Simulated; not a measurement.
# Single-point calculation, with input and output: LiCl (charge +0.2)

- system: LiCl (P6₃mc, 4 atoms in the cell, total charge +0.2)
- method: DFT PBE, scalar-relativistic, plane waves, PAW, no spin polarisation

The structure derives from a Materials Project entry. Figures and captions count atoms from 1; the log counts them from 0 in places.

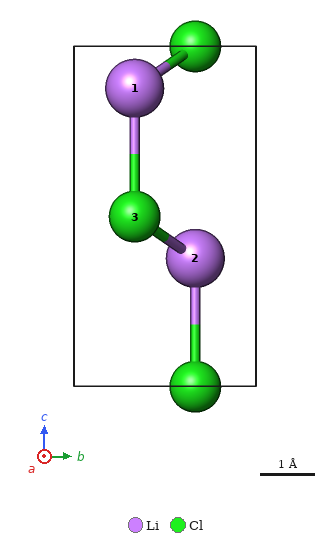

Figure 1. The input geometry (ball-and-stick view of the cell of the calculation, along the a axis; atoms are numbered from 1 in the order of the input). Near neighbours in the crystal (not all of them lie inside the picture): Li has 4 Cl at 2.40 Å; Cl has 4 Li at 2.40 Å.

**Input**
```yaml
crystal:
  lattice:
    - [3.9248822083, 0.0, 0.0]
    - [-1.9624411042, 3.3990476993, 0.0]
    - [0.0, 0.0, 6.357161]
  atoms:
    - { symbol: Li, position: [0.66666667, 0.33333333, 0.876017] }
    - { symbol: Li, position: [0.33333333, 0.66666667, 0.376017] }
    - { symbol: Cl, position: [0.66666667, 0.33333333, 0.498984] }
    - { symbol: Cl, position: [0.33333333, 0.66666667, 0.998984] }
total_charge: 0.2
basis:
  ecutwfc: 420
  fft_grid_basis: typed
kpoints:
  mp_grid: { grid: [9, 9, 6] }
hamiltonian:
  xc: pbe
scf:
  occupations: { method: gaussian, width: 0.05 }
output:
  forces: true
  stress: true
  eigenvalues: true
  bader: true
  write_density: true
  volumetric_format: npy
```

Hardware: 1 thread of Arm Neoverse V1, 24 GiB of memory available, shared host.

Command:
```bash
dft run input.yaml --threads 1 --pin off --max-ram 2560MiB --backend cpu --events-out ev --progress --plain --runs-dir out
```

**The program's output**
```
Engine: dft, aarch64-unknown-linux-gnu
Pseudopotentials: kind: paw
Pseudopotential: Li, paw, valence charge 3, recommended cutoff 420 eV (normal), Li.paw
Pseudopotential: Cl, paw, valence charge 7, recommended cutoff 420 eV (normal), Cl.paw
Functional definition: PBE
  parameter kappa = 0.804
  parameter beta = 0.06672455060314922
  exchange = pbe_x(kappa = kappa, mu = beta*pi^2/3)
  correlation = pbe_c(beta = beta)
Crystal: 4 atoms, lattice volume = 84.810 Å³
Basis set: ecut = 420 eV, 1701 PW (Γ), exchange–correlation on 54×54×90 points (8 copies of the dense FFT grid, shifted against one another)
Bands: 14, of which v1, the nominal top of the filled ones, is band 10 counted from 1 (9 counted from 0)
Symmetry: 12 space group operations
Space group: P63mc (ITA 186), of the structure as read, at distance tolerance 4.4e-5 Å
k-points: 48 of 486 (time reversal used)
Non-local potential: Li, projectors of the file, l = 0: 3, l = 1: 2, l = 2: 1
Non-local potential: Cl, projectors of the file, l = 0: 2, l = 1: 2, l = 2: 2
PAW form: soft (Blöchl's): semilocal exchange-correlation on the pseudo side does not see the compensation charge
PAW one-centre angular grid: Li, 110 points (default); XC on 64 Gauss nodes
PAW one-centre angular grid: Cl, 110 points (default); XC on 64 Gauss nodes
Initial density: superposition of atomic densities (neutral atoms scaled as one to the charged cell's electrons: chi_scale 0, normalization atom), corrected by the library's trained network
Initial wavefunctions: pseudopotential atomic-orbital guess
Functional: x = pbe(κ = 0.804, μ = 0.2195149727645171), c = pbe(β = 0.06672455060314922)
SCF iter   1: F=—  HF=-2575.666737 eV  |F-HF|=—  |Δ(HF+E_count)|=         —  Δρ=5.73e-3  dr2=2.20e-2  ethr=1.77e-3  ⟨swp⟩=5.7  Hψ=3928  notcnv=0
preconditioner: auto → LDOS  [metal: Δε(μ)=0.005 eV  Ē_g=12.562 eV  σ=0.050 eV  W_gap=0.06  n_scr=22 (ndim 8)  ℏωp=16.0 eV  f_vac=0.050  D(μ)=3.21/eV (n_scr^D=22)  β→1.0]
SCF iter   2: F=—  HF=-2575.657565 eV  |F-HF|=—  |Δ(HF+E_count)|=   9.17e-3  Δρ=1.12e-3  dr2=4.09e-4  ethr=1.11e-4  ⟨swp⟩=3.0  Hψ=1732  notcnv=0
SCF iter   3: F=—  HF=-2575.658231 eV  |F-HF|=—  |Δ(HF+E_count)|=   6.66e-4  Δρ=2.04e-4  dr2=3.67e-5  ethr=2.06e-6  ⟨swp⟩=2.0  Hψ=1224  notcnv=0
SCF iter   4: F=—  HF=-2575.658267 eV  |F-HF|=—  |Δ(HF+E_count)|=   3.64e-5  Δρ=6.62e-5  dr2=2.96e-6  ethr=1.85e-7  ⟨swp⟩=2.0  Hψ=955  notcnv=0
SCF iter   5: F=—  HF=-2575.658269 eV  |F-HF|=—  |Δ(HF+E_count)|=   1.67e-6  Δρ=2.55e-5  dr2=5.25e-7  ethr=1.49e-8  ⟨swp⟩=2.0  Hψ=1046  notcnv=0
SCF iter   6: F=-2575.658269 eV  HF=-2575.658269 eV  |F-HF|=8.80e-9  |Δ(HF+E_count)|=   9.52e-8  Δρ=3.52e-6  dr2=7.30e-9  ethr=5.05e-10  ⟨swp⟩=5.0  Hψ=3034  notcnv=0
SCF 1 converged in 6 iterations: F = -2575.658269 eV  dr2 = 7.30e-9
  greatest PAW one-centre occupation: 1.000 electrons in one spin orbital (limit 2), on the Li atom at site 1 (counted from 0), in its partial waves of l = 0
```

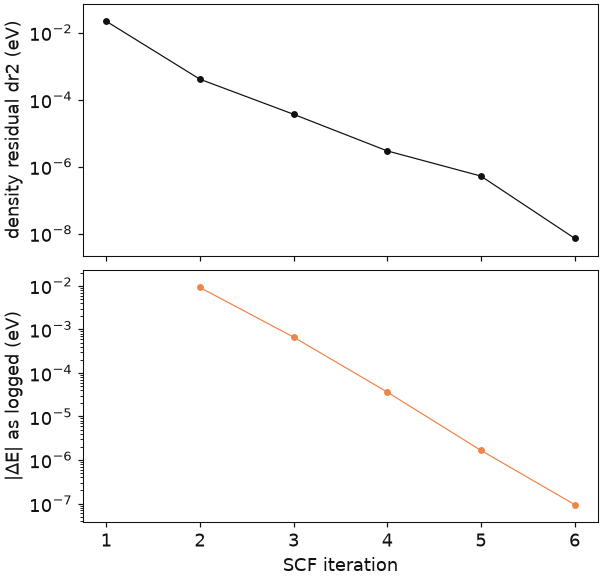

Figure 2. Convergence of the self-consistent field: density residual dr2 and size of the energy change against the SCF iteration. The residual falls at every step.

```
SCF converged after 6 iterations
Free energy (F): -2575.658269 eV
Harris-Foulkes:  -2575.658269 eV  (|F-HF|=8.80e-9)
Internal energy: -2575.654282 eV  (E = F + TS)
E sigma→0 (E₀):  -2575.656275 eV
Entropy (-TS):   -0.003987 eV (-0.997 meV/atom)
Fermi energy:    -0.657137 eV
--- Per-component energies (eV) ---
  E_band       = -241.798825
  E_kinetic    = 364.555982
  E_local      = -806.329899  (includes V_loc(G=0)·N_el)
  E_nonlocal   = -9.537397
  E_hartree    = 249.642788
  E_xc         = -234.762687
  E_vxc        = -270.357593  (∫ρ·V_xc dr)
  E_paw        = -1360.799005  (= ΣΔE_a)
  E_vpaw       = -19.415845  (= ΣTr[D̂ρ^β])
  E_aug_tail   = 0.000203  (compensation charges beyond the density's cutoff)
  E_ewald      = -778.424267
  E_smearing   = -0.003987  (= −TS)
  E_closure    = 0.000000  (closes the sum)
  E_deformation_potential = 1.810776  (in the stress; not in F)
  Σ components = -2575.658269   (vs F -2575.658269, Δ=0.00e0)
--- Forces (eV/Å), atoms counted from 1 ---
  atom   1  Li     0.00000000    -0.00000000     0.01596923
  atom   2  Li     0.00000000     0.00000000     0.01596923
  atom   3  Cl    -0.00000000     0.00000000    -0.01594236
  atom   4  Cl     0.00000000    -0.00000000    -0.01594236
  max |Σ_I F_I| component: 5.37e-5 eV/Å
--- Stress (GPa, compression-positive) ---
        0.849950       0.000000       0.000000
       -0.000000       0.849950       0.000000
        0.000000       0.000000       0.711312
  P = ⅓ Tr σ = 0.8037 GPa (8.037 kbar)
--- Band table (eV; the first three rows and the last of 48) ---
  k-point 0: bands = ["-43.3187", "-43.3174", "-13.2467", "-12.9744", "-2.4586", "-0.8689", "-0.8689", "-0.5756", "-0.5756", "-0.5579", "5.5572", "7.7570", "9.5487", "9.5487"]
  k-point 1: bands = ["-43.3186", "-43.3175", "-13.2296", "-12.9939", "-2.3521", "-0.8499", "-0.8499", "-0.7176", "-0.5959", "-0.5959", "5.7455", "7.6596", "9.5498", "9.5498"]
  k-point 2: bands = ["-43.3184", "-43.3177", "-13.1821", "-13.0461", "-2.0508", "-1.1195", "-0.7977", "-0.7977", "-0.6510", "-0.6510", "6.2285", "7.3467", "9.5985", "9.5985"]
  k-point 47: bands = ["-43.3171", "-43.3171", "-12.9238", "-12.9238", "-1.9403", "-1.9403", "-1.8426", "-1.8426", "-0.9410", "-0.9410", "8.2856", "8.2856", "8.4415", "8.4415"]
--- Bader charges: 4 sites ---
  site symbol  charge [e]  shift [e]
     0     Li      0.8946     0.0005
     1     Li      0.8946     0.0005
     2     Cl     -0.7946     0.0005
     3     Cl     -0.7946     0.0005
  estimated error of the sums over rays = 1.5e-4 e
```

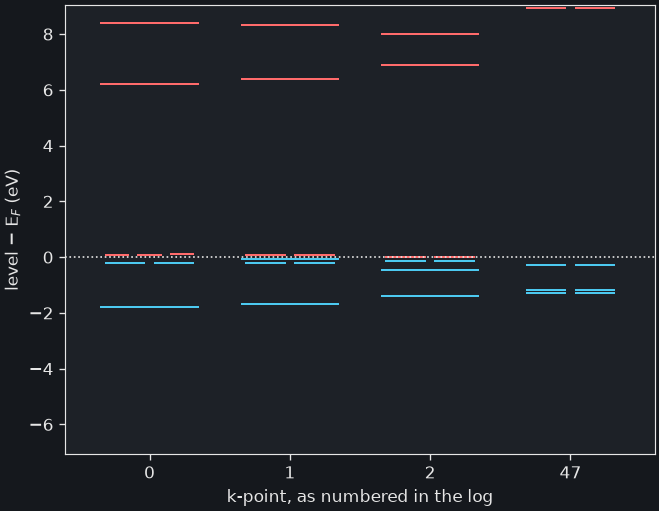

Figure 3. Kohn–Sham levels near the Fermi level (dotted) at the few k-points that the log prints; levels within 0.02 eV of each other stand side by side. The system is metallic on the full mesh.

**Summary**

```json
{"quantity": "outcome", "value": "converged"}
{"quantity": "space group (tolerance 0.01 Å)", "value": "P6₃mc (186)"}
{"quantity": "electrons treated", "value": "19.800"}
{"quantity": "free energy", "value": "−2575.6583 eV"}
{"quantity": "Fermi energy", "value": "−0.657 eV"}
{"quantity": "gap on the k-point mesh", "value": "none (metallic)"}
{"quantity": "pressure", "value": "0.80 GPa"}
{"quantity": "largest force (length of the vector)", "value": "0.016 eV/Å"}
{"quantity": "wall time", "value": "28 s"}
{"quantity": "peak memory", "value": "0.35 GiB"}
```
